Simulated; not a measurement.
# Which axis? Three views of Ir₃Se₈

Ir₃Se₈ (space group R3̄, No. 148); a = 8.449 Å and c = 10.219 Å. This is the relaxed structure, by PBEsol.

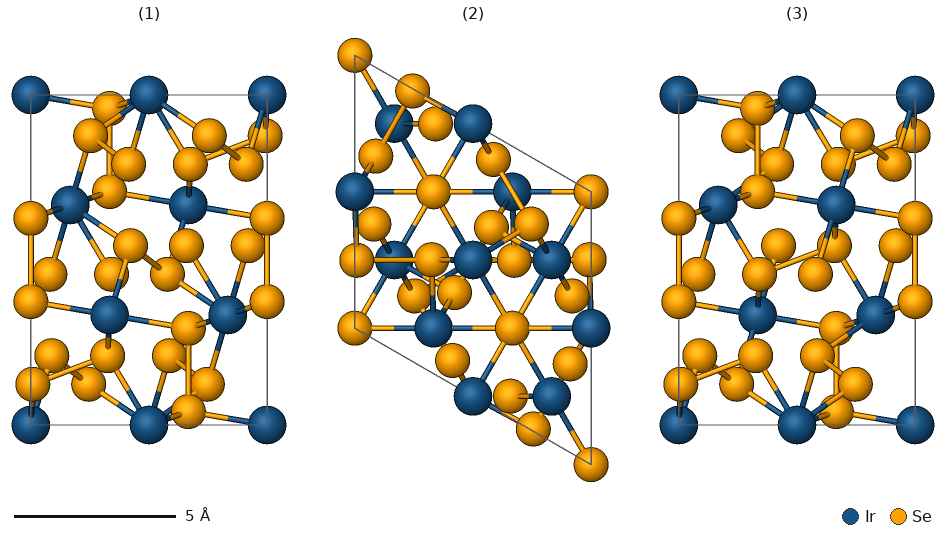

**Which panel looks down c?** Panel (2). Down c the outline of a hexagonal cell is a rhombus with angles of 60° and 120°, 8.45 Å on a side. The other two show rectangles of 7.32 by 10.22 Å, since a and b make an angle of 120° and so one of them is seen foreshortened.

The structure is taken as given: this run doesn't tell whether it is the form that the compound takes at room conditions.

Run time: 97 s on 4 threads of Arm Neoverse V2, shared host (cell relaxation, PBEsol, Ir3Se8, 11 atoms, k-mesh 7×7×7, cutoff 420 eV).
